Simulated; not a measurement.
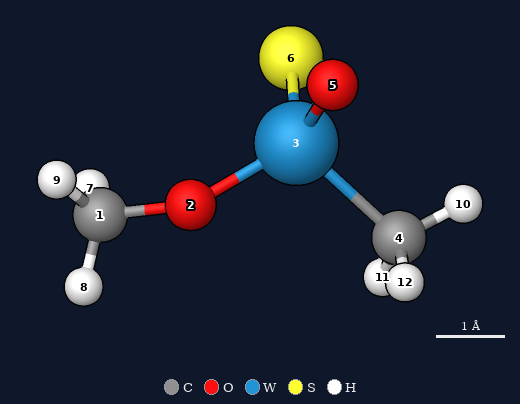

The starting structure (ball-and-stick view, seen at a tilt; atoms are numbered from 1 in the order of the input). Sticks mark near contacts.

**Run report: C₂H₆O₂SW, molecular dynamics (part 1 of 2)**

The run: molecular dynamics of C₂H₆O₂SW, SMILES C[O][W]([CH3])(=[O])=[S]. Method and program: RKS r2SCAN-rvv10/def2-SVP.

The geometry comes from this level: PBE0-D4/def2-TZVP. Figures and captions count atoms from 1; the log counts them from 0 in places.

### The input
```yaml
crystal:
  periodic: [false, false, false]
  atoms:
    - {symbol: C, position_ang: [-0.716231, -0.907662, 2.050677]}
    - {symbol: O, position_ang: [0.128574, -0.453861, 1.020574]}
    - {symbol: W, position_ang: [0.411700, 0.890803, -0.212383]}
    - {symbol: C, position_ang: [0.539432, 0.015963, -2.123753]}
    - {symbol: O, position_ang: [1.905093, 1.674213, 0.005866]}
    - {symbol: S, position_ang: [-1.187600, 2.302964, -0.316715]}
    - {symbol: H, position_ang: [-1.697649, -0.432914, 1.981598]}
    - {symbol: H, position_ang: [-0.825482, -1.989945, 1.955882]}
    - {symbol: H, position_ang: [-0.263534, -0.678342, 3.017710]}
    - {symbol: H, position_ang: [0.743856, 0.775976, -2.880845]}
    - {symbol: H, position_ang: [-0.397777, -0.487822, -2.373348]}
    - {symbol: H, position_ang: [1.359619, -0.709373, -2.125263]}
basis:
  gaussian: {orbitals: def2-SVP}
hamiltonian: {xc: {name: r2SCAN}, dispersion: rvv10}
md: {timestep: 0.5 fs, n_steps: 30, ensemble: nve, temperature: 700, initial_velocities: maxwell_boltzmann, seed: 357}
```

Machine: 4 threads of Arm Neoverse V1, 23 GiB of memory available, shared host.

Launch command:
```bash
dft run in.yaml --threads 4 --pin off --events-out ev --progress --plain --max-ram 11315MiB
```

### The program's output
```
Functional definition: r2SCAN+rVV10
  name "r2SCAN+rVV10"
  cite "Furness, Kaplan, Ning, Perdew & Sun, J. Phys. Chem. Lett. 11, 8208 (2020) doi:10.1021/acs.jpclett.0c02405"
  cite "Furness, Kaplan, Ning, Perdew & Sun, J. Phys. Chem. Lett. 11, 9248 (2020) doi:10.1021/acs.jpclett.0c03077"
  cite "Vydrov & Van Voorhis, J. Chem. Phys. 133, 244103 (2010) doi:10.1063/1.3521275"
  cite "Sabatini, Gorni & de Gironcoli, Phys. Rev. B 87, 041108(R) (2013) doi:10.1103/PhysRevB.87.041108"
  cite "Ning et al., Phys. Rev. B 106, 075422 (2022) doi:10.1103/PhysRevB.106.075422"
  parent "r2scan"
  parameter k0 = 0.174
  parameter k1 = 0.065
  parameter a1 = 4.9479
  exchange = r2scan_x(k0 = k0, k1 = k1, a1 = a1)
  correlation = r2scan_c + rvv10(11.95, 0.0093)
1462 factors; their error is unknown
mean field evaluation 1: about -18900.9922 eV, gradient 8.9e1 eV
mean field evaluation 2: about -18721.2542 eV, gradient 2.7e2 eV
mean field evaluation 4: about -18915.7212 eV, gradient 2.9e1 eV
mean field evaluation 8: about -18917.3772 eV, gradient 2.4e0 eV
mean field evaluation 16: about -18917.3239 eV, gradient 5.2e-3 eV
mean field -18917.32385767 eV, -695.1988291466 hartree, gradient 5.7e-5 eV, S^2 0.000000; 0 other end points of the search recorded, 0 dependent functions left out
the calculation of the forces begins
reference -18917.32387886 eV, -695.1988299256 hartree; 32, 32 occupied and 104, 104 virtual orbitals, 1462 factors
md step     0: t =     0.00 fs  T =   700.0 K  F+E_penalty+E_count = -18917.32385767 eV  E_kin = 0.904820 eV  conserved = -18916.41903767 eV  (34 SCF iters)
these checks for a lower state are left out or cut short: starts, cluster_reference, orbital_swaps, neighbouring_geometries, increment
1462 factors; their error is unknown
mean field -18917.32454888 eV, -695.1988545482 hartree, gradient 1.2e-5 eV, S^2 0.000000; 0 other end points of the search recorded, 0 dependent functions left out
the calculation of the forces begins
reference -18917.32457009 eV, -695.1988553278 hartree; 32, 32 occupied and 104, 104 virtual orbitals, 1462 factors
md step     1: t =     0.50 fs  T =   700.6 K  F+E_penalty+E_count = -18917.32454888 eV  E_kin = 0.905548 eV  conserved = -18916.41900075 eV  (36 SCF iters)
[... from here on the SCF iterations and repeated set-up lines of each step are left out, up to the last step ...]
md step     2: t =     1.00 fs  T =   687.3 K  F+E_penalty+E_count = -18917.30730325 eV  E_kin = 0.888445 eV  conserved = -18916.41885823 eV  (36 SCF iters)
md step     3: t =     1.50 fs  T =   661.9 K  F+E_penalty+E_count = -18917.27425327 eV  E_kin = 0.855608 eV  conserved = -18916.41864487 eV  (36 SCF iters)
md step     4: t =     2.00 fs  T =   626.9 K  F+E_penalty+E_count = -18917.22869730 eV  E_kin = 0.810298 eV  conserved = -18916.41839952 eV  (37 SCF iters)
md step     5: t =     2.50 fs  T =   585.1 K  F+E_penalty+E_count = -18917.17449467 eV  E_kin = 0.756343 eV  conserved = -18916.41815152 eV  (37 SCF iters)
md step     6: t =     3.00 fs  T =   539.7 K  F+E_penalty+E_count = -18917.11558586 eV  E_kin = 0.697668 eV  conserved = -18916.41791765 eV  (37 SCF iters)
md step     7: t =     3.50 fs  T =   493.6 K  F+E_penalty+E_count = -18917.05569921 eV  E_kin = 0.637992 eV  conserved = -18916.41770721 eV  (37 SCF iters)
md step     8: t =     4.00 fs  T =   449.2 K  F+E_penalty+E_count = -18916.99818102 eV  E_kin = 0.580653 eV  conserved = -18916.41752784 eV  (37 SCF iters)
md step     9: t =     4.50 fs  T =   408.8 K  F+E_penalty+E_count = -18916.94586075 eV  E_kin = 0.528471 eV  conserved = -18916.41738970 eV  (37 SCF iters)
md step    10: t =     5.00 fs  T =   374.1 K  F+E_penalty+E_count = -18916.90090735 eV  E_kin = 0.483607 eV  conserved = -18916.41730047 eV  (37 SCF iters)
md step    11: t =     5.50 fs  T =   346.2 K  F+E_penalty+E_count = -18916.86472065 eV  E_kin = 0.447459 eV  conserved = -18916.41726137 eV  (37 SCF iters)
md step    12: t =     6.00 fs  T =   325.4 K  F+E_penalty+E_count = -18916.83792707 eV  E_kin = 0.420664 eV  conserved = -18916.41726308 eV  (37 SCF iters)
md step    13: t =     6.50 fs  T =   312.0 K  F+E_penalty+E_count = -18916.82053017 eV  E_kin = 0.403242 eV  conserved = -18916.41728789 eV  (37 SCF iters)
md step    14: t =     7.00 fs  T =   305.5 K  F+E_penalty+E_count = -18916.81218300 eV  E_kin = 0.394866 eV  conserved = -18916.41731694 eV  (37 SCF iters)
md step    15: t =     7.50 fs  T =   305.7 K  F+E_penalty+E_count = -18916.81246660 eV  E_kin = 0.395125 eV  conserved = -18916.41734169 eV  (39 SCF iters)
md step    16: t =     8.00 fs  T =   312.3 K  F+E_penalty+E_count = -18916.82101151 eV  E_kin = 0.403642 eV  conserved = -18916.41736906 eV  (39 SCF iters)
md step    17: t =     8.50 fs  T =   324.9 K  F+E_penalty+E_count = -18916.83736748 eV  E_kin = 0.419945 eV  conserved = -18916.41742284 eV  (40 SCF iters)
md step    18: t =     9.00 fs  T =   342.8 K  F+E_penalty+E_count = -18916.86065029 eV  E_kin = 0.443124 eV  conserved = -18916.41752662 eV  (37 SCF iters)
md step    19: t =     9.50 fs  T =   364.8 K  F+E_penalty+E_count = -18916.88918394 eV  E_kin = 0.471493 eV  conserved = -18916.41769054 eV  (39 SCF iters)
md step    20: t =    10.00 fs  T =   388.7 K  F+E_penalty+E_count = -18916.92037682 eV  E_kin = 0.502479 eV  conserved = -18916.41789741 eV  (39 SCF iters)
md step    21: t =    10.50 fs  T =   412.2 K  F+E_penalty+E_count = -18916.95098131 eV  E_kin = 0.532868 eV  conserved = -18916.41811302 eV  (40 SCF iters)
md step    22: t =    11.00 fs  T =   432.7 K  F+E_penalty+E_count = -18916.97762866 eV  E_kin = 0.559329 eV  conserved = -18916.41830012 eV  (39 SCF iters)
md step    23: t =    11.50 fs  T =   447.9 K  F+E_penalty+E_count = -18916.99740296 eV  E_kin = 0.578968 eV  conserved = -18916.41843526 eV  (38 SCF iters)
md step    24: t =    12.00 fs  T =   456.2 K  F+E_penalty+E_count = -18917.00822253 eV  E_kin = 0.589713 eV  conserved = -18916.41850923 eV  (38 SCF iters)
md step    25: t =    12.50 fs  T =   456.8 K  F+E_penalty+E_count = -18917.00897951 eV  E_kin = 0.590454 eV  conserved = -18916.41852540 eV  (38 SCF iters)
md step    26: t =    13.00 fs  T =   449.5 K  F+E_penalty+E_count = -18916.99950578 eV  E_kin = 0.581019 eV  conserved = -18916.41848684 eV  (38 SCF iters)
md step    27: t =    13.50 fs  T =   434.9 K  F+E_penalty+E_count = -18916.98050540 eV  E_kin = 0.562109 eV  conserved = -18916.41839682 eV  (38 SCF iters)
md step    28: t =    14.00 fs  T =   414.1 K  F+E_penalty+E_count = -18916.95349002 eV  E_kin = 0.535229 eV  conserved = -18916.41826053 eV  (38 SCF iters)
md step    29: t =    14.50 fs  T =   388.8 K  F+E_penalty+E_count = -18916.92067729 eV  E_kin = 0.502586 eV  conserved = -18916.41809158 eV  (38 SCF iters)
these checks for a lower state are left out or cut short: starts, cluster_reference, orbital_swaps, neighbouring_geometries, increment
1462 factors; their error is unknown
mean field evaluation 256: about -18916.8848 eV, gradient 1.1e-3 eV
mean field -18916.88477332 eV, -695.1826930945 hartree, gradient 1.3e-5 eV, S^2 0.000000; 0 other end points of the search recorded, 0 dependent functions left out
the calculation of the forces begins
reference -18916.88479457 eV, -695.1826938754 hartree; 32, 32 occupied and 104, 104 virtual orbitals, 1462 factors
1462 factors; their error is unknown
mean field -18916.88477332 eV, -695.1826930945 hartree, gradient 1.6e-5 eV, S^2 0.000000; 1 other end points of the search recorded, 0 dependent functions left out
the calculation of the forces begins
reference -18916.88479457 eV, -695.1826938754 hartree; 32, 32 occupied and 104, 104 virtual orbitals, 1462 factors
md step    30: t =    15.00 fs  T =   361.2 K  F+E_penalty+E_count = -18916.88477332 eV  E_kin = 0.466862 eV  conserved = -18916.41791153 eV  (39 SCF iters)
```

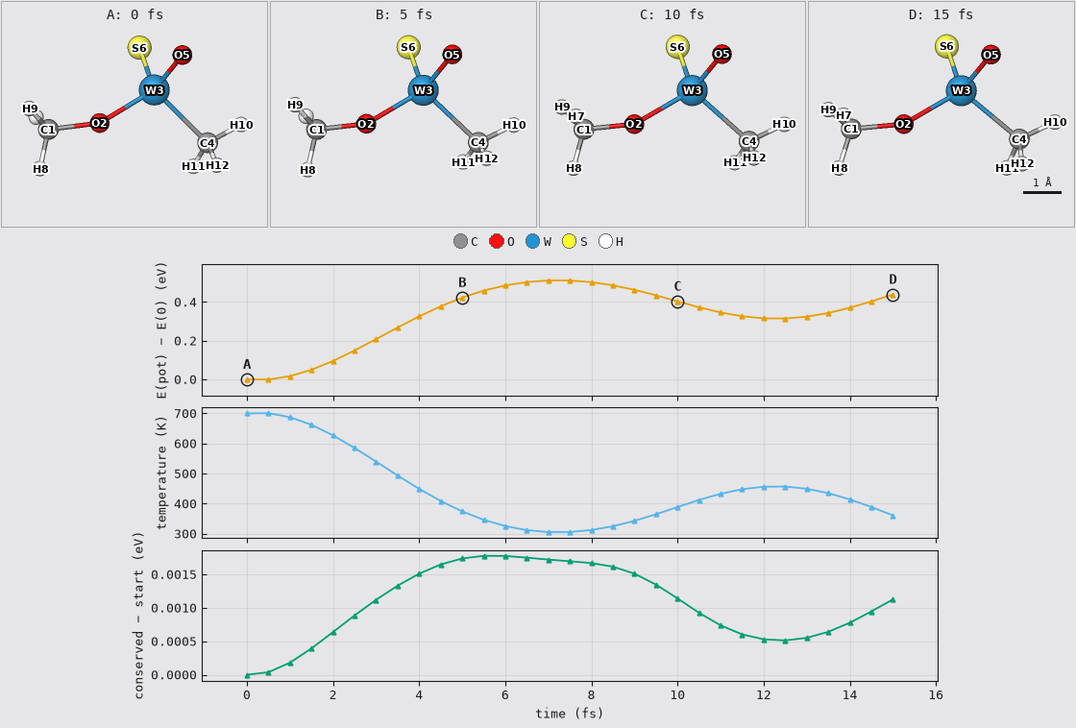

Frames of the molecular dynamics (ball-and-stick, seen at a tilt) above the curves, on which the letters mark them. The trajectory kept here has 31 frames over 15 fs. The temperature starts at 700 K, ranges from 305 to 701 K and averages 393 K over the second half. The potential energy ends 0.439 eV above its first value. The conserved quantity stays within 0.0018 eV. After an unweighted best fit of the last frame on the first, the root-mean-square displacement is 0.14 Å.

```
Total energy: -18916.88479457 eV, -695.1826938754 hartree
Atom 0 at    -0.777554    -0.914725     2.147907 Å, force     0.529290     0.132410    -0.022983 eV/Å
Atom 1 at     0.219106    -0.531594     1.151896 Å, force    -0.844572     1.081507    -0.813896 eV/Å
Atom 2 at     0.401350     0.879714    -0.223192 Å, force     1.233105    -0.307378     1.579476 eV/Å
Atom 3 at     0.607720     0.145454    -2.202161 Å, force    -0.407197    -1.837796     0.645526 eV/Å
Atom 4 at     1.923899     1.700899    -0.022092 Å, force    -1.607389    -0.755458    -0.229069 eV/Å
Atom 5 at    -1.186173     2.343744    -0.318886 Å, force     0.354552    -0.423157     0.071860 eV/Å
Atom 6 at    -1.741586    -0.364080     1.961269 Å, force     0.649168    -0.471799     0.308762 eV/Å
Atom 7 at    -0.927236    -2.021018     2.144070 Å, force    -0.057124     0.435782    -0.591921 eV/Å
Atom 8 at    -0.384781    -0.754813     3.193919 Å, force    -0.198399     0.486395    -0.841745 eV/Å
Atom 9 at     0.909174     0.869085    -2.974523 Å, force     0.023480    -0.114832     0.064858 eV/Å
Atom 10 at    -0.272999    -0.488237    -2.517444 Å, force     0.192486     0.936939     0.063313 eV/Å
Atom 11 at     1.360218    -0.686583    -2.055946 Å, force     0.132597     0.837385    -0.234181 eV/Å
Dipole moment:    -0.321398    -0.746014     0.050182 e Å
```

### Trajectory as extended XYZ (Å, eV, eV/Å), 31 frames, from step=0 to step=30
```
12
Properties=species:S:1:pos:R:3:forces:R:3 step=0 time_fs=0.0 energy=-18917.32386 temperature=700.0
C    -0.7162   -0.9077    2.0507    0.1278   0.0396  -0.0871
O     0.1286   -0.4539    1.0206   -0.0279  -0.3140   0.2089
W     0.4117    0.8908   -0.2124   -0.1984  -0.4350  -0.4927
C     0.5394    0.0160   -2.1238   -0.0079   0.1521   0.3277
O     1.9051    1.6742    0.0059    0.7325   0.4302   0.0983
S    -1.1876    2.3030   -0.3167   -0.4091   0.3943  -0.0153
H    -1.6976   -0.4329    1.9816   -0.3130   0.1306  -0.0078
H    -0.8255   -1.9899    1.9559   -0.0423  -0.3166  -0.0079
H    -0.2635   -0.6783    3.0177    0.1177   0.0495   0.3045
H     0.7439    0.7760   -2.8808    0.0669   0.2384  -0.2525
H    -0.3978   -0.4878   -2.3733   -0.2964  -0.1566  -0.0804
H     1.3596   -0.7094   -2.1253    0.2500  -0.2123   0.0043
12
Properties=species:S:1:pos:R:3:forces:R:3 step=1 time_fs=0.5 energy=-18917.32455 temperature=700.6
C    -0.7145   -0.9093    2.0532   -0.2473   0.3208   0.0580
O     0.1298   -0.4588    1.0285    0.1306  -0.0858  -0.0998
W     0.4111    0.8905   -0.2129   -0.0201  -0.4544  -0.3043
C     0.5415    0.0180   -2.1285   -0.1555   0.2021   0.4939
O     1.9082    1.6763    0.0054    0.4874   0.3065   0.0565
S    -1.1875    2.3043   -0.3168   -0.3726   0.3578  -0.0145
H    -1.7018   -0.4270    1.9782   -0.0746   0.0088   0.0154
H    -0.8394   -1.9876    1.9495    0.0096  -0.3782   0.0731
H    -0.2729   -0.6648    3.0273    0.0780  -0.0854   0.1602
H     0.7512    0.7714   -2.8841    0.0869   0.3840  -0.3478
H    -0.4087   -0.4693   -2.3765   -0.1095  -0.2183  -0.0609
H     1.3757   -0.6886   -2.1134    0.1869  -0.3578  -0.0299
12
Properties=species:S:1:pos:R:3:forces:R:3 step=2 time_fs=1.0 energy=-18917.30730 temperature=687.3
C    -0.7128   -0.9109    2.0557   -0.6070   0.5618   0.2129
O     0.1310   -0.4637    1.0363    0.2866   0.1315  -0.3977
W     0.4106    0.8902   -0.2134    0.1590  -0.4633  -0.1264
C     0.5436    0.0200   -2.1331   -0.2797   0.2404   0.6245
O     1.9114    1.6783    0.0049    0.2439   0.1832   0.0159
S    -1.1874    2.3056   -0.3169   -0.3356   0.3208  -0.0133
H    -1.7061   -0.4212    1.9748    0.1516  -0.1087   0.0407
H    -0.8533   -1.9862    1.9432    0.0618  -0.4007   0.1544
H    -0.2821   -0.6515    3.0373    0.0346  -0.2225   0.0022
H     0.7587    0.7678   -2.8882    0.0990   0.4958  -0.4141
H    -0.4199   -0.4513   -2.3798    0.0939  -0.2701  -0.0361
H     1.3921   -0.6687   -2.1017    0.0919  -0.4682  -0.0631
12
Properties=species:S:1:pos:R:3:forces:R:3 step=3 time_fs=1.5 energy=-18917.27425 temperature=661.9
C    -0.7112   -0.9123    2.0583   -0.9402   0.7466   0.3636
O     0.1323   -0.4685    1.0441    0.4384   0.3367  -0.6822
W     0.4100    0.8898   -0.2139    0.3368  -0.4630   0.0406
C     0.5457    0.0221   -2.1377   -0.3633   0.2818   0.7142
O     1.9146    1.6805    0.0044    0.0044   0.0617  -0.0232
S    -1.1873    2.3070   -0.3170   -0.2984   0.2834  -0.0115
H    -1.7100   -0.4155    1.9715    0.3481  -0.2130   0.0658
H    -0.8670   -1.9857    1.9374    0.1156  -0.3820   0.2353
H    -0.2912   -0.6388    3.0473   -0.0057  -0.3562  -0.1545
H     0.7665    0.7654   -2.8933    0.1001   0.5635  -0.4410
H    -0.4308   -0.4339   -2.3832    0.2990  -0.3165  -0.0099
H     1.4088   -0.6499   -2.0901   -0.0347  -0.5428  -0.0971
12
Properties=species:S:1:pos:R:3:forces:R:3 step=4 time_fs=2.0 energy=-18917.22870 temperature=626.9
C    -0.7098   -0.9137    2.0609   -1.2400   0.8673   0.4979
O     0.1337   -0.4734    1.0518    0.5843   0.5288  -0.9509
W     0.4094    0.8895   -0.2144    0.5114  -0.4546   0.1963
C     0.5476    0.0242   -2.1420   -0.3953   0.3395   0.7614
O     1.9178    1.6826    0.0039   -0.2290  -0.0572  -0.0605
S    -1.1873    2.3084   -0.3171   -0.2614   0.2459  -0.0094
H    -1.7131   -0.4104    1.9684    0.5034  -0.2980   0.0890
H    -0.8805   -1.9861    1.9321    0.1715  -0.3253   0.3145
H    -0.3003   -0.6269    3.0569   -0.0371  -0.4809  -0.2967
H     0.7745    0.7643   -2.8994    0.0883   0.5813  -0.4228
H    -0.4410   -0.4173   -2.3866    0.4916  -0.3616   0.0145
H     1.4255   -0.6324   -2.0788   -0.1876  -0.5853  -0.1333
12
Properties=species:S:1:pos:R:3:forces:R:3 step=5 time_fs=2.5 energy=-18917.17449 temperature=585.1
C    -0.7087   -0.9148    2.0637   -1.5017   0.9235   0.6066
O     0.1351   -0.4781    1.0594    0.7225   0.7069  -1.2020
W     0.4089    0.8892   -0.2149    0.6812  -0.4393   0.3411
C     0.5495    0.0264   -2.1463   -0.3725   0.4222   0.7689
O     1.9210    1.6847    0.0034   -0.4544  -0.1724  -0.0959
S    -1.1873    2.3098   -0.3171   -0.2248   0.2085  -0.0069
H    -1.7151   -0.4060    1.9655    0.6111  -0.3597   0.1088
H    -0.8935   -1.9874    1.9275    0.2293  -0.2381   0.3904
H    -0.3095   -0.6161    3.0658   -0.0558  -0.5915  -0.4137
H     0.7828    0.7646   -2.9066    0.0630   0.5500  -0.3593
H    -0.4501   -0.4015   -2.3899    0.6598  -0.4081   0.0344
H     1.4416   -0.6164   -2.0677   -0.3578  -0.6021  -0.1724
12
Properties=species:S:1:pos:R:3:forces:R:3 step=6 time_fs=3.0 energy=-18917.11559 temperature=539.7
C    -0.7078   -0.9158    2.0665   -1.7218   0.9207   0.6835
O     0.1367   -0.4828    1.0667    0.8515   0.8706  -1.4339
W     0.4083    0.8888   -0.2155    0.8447  -0.4185   0.4755
C     0.5513    0.0287   -2.1503   -0.2985   0.5328   0.7437
O     1.9241    1.6868    0.0028   -0.6702  -0.2831  -0.1292
S    -1.1873    2.3112   -0.3172   -0.1888   0.1715  -0.0041
H    -1.7155   -0.4025    1.9628    0.6683  -0.3963   0.1240
H    -0.9061   -1.9891    1.9239    0.2880  -0.1312   0.4611
H    -0.3188   -0.6068    3.0737   -0.0596  -0.6840  -0.4979
H     0.7912    0.7662   -2.9146    0.0257   0.4760  -0.2564
H    -0.4576   -0.3867   -2.3932    0.7946  -0.4574   0.0478
H     1.4569   -0.6017   -2.0571   -0.5339  -0.6011  -0.2140
12
Properties=species:S:1:pos:R:3:forces:R:3 step=7 time_fs=3.5 energy=-18917.05570 temperature=493.6
C    -0.7074   -0.9165    2.0695   -1.8968   0.8677   0.7250
O     0.1383   -0.4873    1.0739    0.9694   1.0195  -1.6449
W     0.4078    0.8885   -0.2160    1.0004  -0.3933   0.6003
C     0.5530    0.0311   -2.1542   -0.1820   0.6685   0.6957
O     1.9271    1.6888    0.0023   -0.8751  -0.3885  -0.1603
S    -1.1873    2.3127   -0.3173   -0.1536   0.1348  -0.0012
H    -1.7143   -0.3999    1.9605    0.6747  -0.4070   0.1335
H    -0.9179   -1.9912    1.9214    0.3457  -0.0163   0.5243
H    -0.3283   -0.5990    3.0804   -0.0478  -0.7555  -0.5443
H     0.7996    0.7689   -2.9232   -0.0208   0.3702  -0.1242
H    -0.4631   -0.3731   -2.3964    0.8895  -0.5102   0.0534
H     1.4710   -0.5885   -2.0470   -0.7037  -0.5900  -0.2573
12
Properties=species:S:1:pos:R:3:forces:R:3 step=8 time_fs=4.0 energy=-18916.99818 temperature=449.2
C    -0.7072   -0.9171    2.0727   -2.0231   0.7750   0.7297
O     0.1401   -0.4917    1.0808    1.0744   1.1531  -1.8337
W     0.4073    0.8881   -0.2164    1.1471  -0.3647   0.7163
C     0.5547    0.0336   -2.1580   -0.0346   0.8227   0.6366
O     1.9300    1.6908    0.0017   -1.0679  -0.4883  -0.1892
S    -1.1873    2.3141   -0.3174   -0.1192   0.0986   0.0018
H    -1.7116   -0.3983    1.9584    0.6310  -0.3916   0.1367
H    -0.9289   -1.9934    1.9202    0.4001   0.0949   0.5779
H    -0.3379   -0.5931    3.0858   -0.0204  -0.8041  -0.5504
H     0.8080    0.7726   -2.9322   -0.0725   0.2460   0.0241
H    -0.4666   -0.3606   -2.3994    0.9412  -0.5661   0.0507
H     1.4833   -0.5767   -2.0375   -0.8560  -0.5756  -0.3005
```

The run behind this (12 atoms in its input) needed 4.2 min of wall time on 4 threads of Arm Neoverse V1. The machine was shared with other jobs. The program was a development build.
